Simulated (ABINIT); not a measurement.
# Infrared lines of CaSe

CaSe, cubic, space group Fm3̄m (No. 225); a = 5.790 Å. The modes were computed with LDA in ABINIT (a plane-wave cutoff of 1061 eV and 6 × 6 × 6 k-points), at the computed lattice constants. Each line is drawn with a width of 8 cm⁻¹, chosen for the plot; the lines are those of transverse modes, and the longitudinal ones of polar modes lie higher.

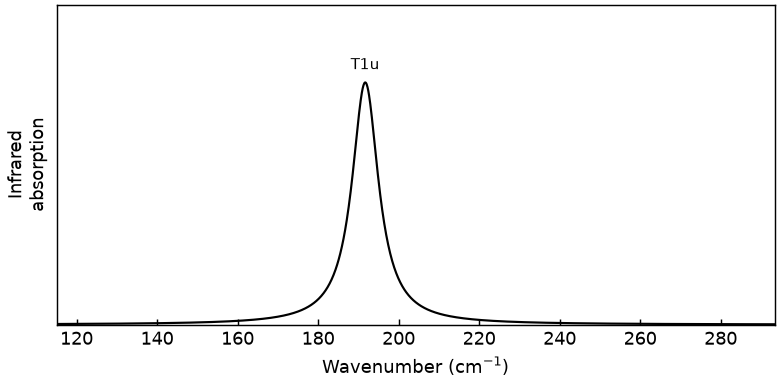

With two atoms in the primitive cell there are 3 optical modes. The two transverse ones lie at 191.7 cm⁻¹; the longitudinal one is lifted by its electric field. The crystal has a centre of inversion, so no mode shows in both spectra. The vibrations raise the dielectric constant from 6.01 (electrons alone) to 11.74. By the Lyddane–Sachs–Teller relation the longitudinal partner of the single infrared mode then lies at 268 cm⁻¹.

Measured cost of this study's runs, whether or not they are used above (ABINIT, LDA, CaSe, 2 atoms, k-mesh 6×6×6, cutoff 39 Ha), on shared hosts:

| run | hardware | wall time |
| --- | --- | --- |
| single point | 8 MPI ranks of Arm Neoverse V2 | 15 s |
| zone-centre linear response | 8 MPI ranks of Arm Neoverse V2 | 19 min |
| zone-centre analysis | 1 thread of Arm Neoverse V2 | 0.91 s |

Each time is that of one step. Some steps read the files of earlier runs, which need not all be listed here.
